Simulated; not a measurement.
# Magnetic order in a calculation of LiVSe₂

LiVSe₂, trigonal, space group P3̄m1 (No. 164). Collinear spins, LDA+U. Red arrows stand for moments up, blue ones for moments down; the arrows' direction in space is only a way to draw them. Other atoms are drawn small. Thin lines mark a cell that repeats in the calculation.

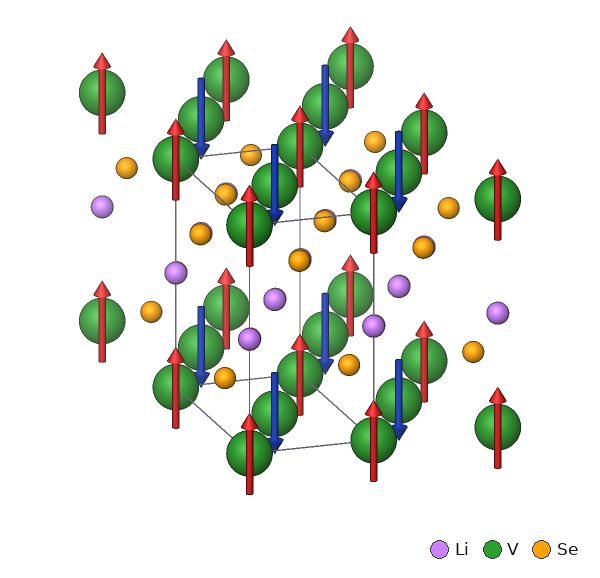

The V atoms carry 1.83 μB each, as the program attributes them to the atoms. Counted once each, as many moments point up as down, so the order is antiferromagnetic; the picture shows some atoms more than once. Seen from any one V atom, of the 6 V at 3.53 Å, 2 are parallel and 4 antiparallel; of the 6 V at 6.12 Å, 2 are parallel and 4 antiparallel; both V at 6.46 Å are parallel. Whether this order is the lowest in energy takes runs of other orders to tell.

Run time: 85 s on 2 threads of Arm Neoverse V1, shared host (SCF, LDA+U, spin-polarised, LiVSe2, 8 atoms, k-mesh 10×5×6, cutoff 420 eV).
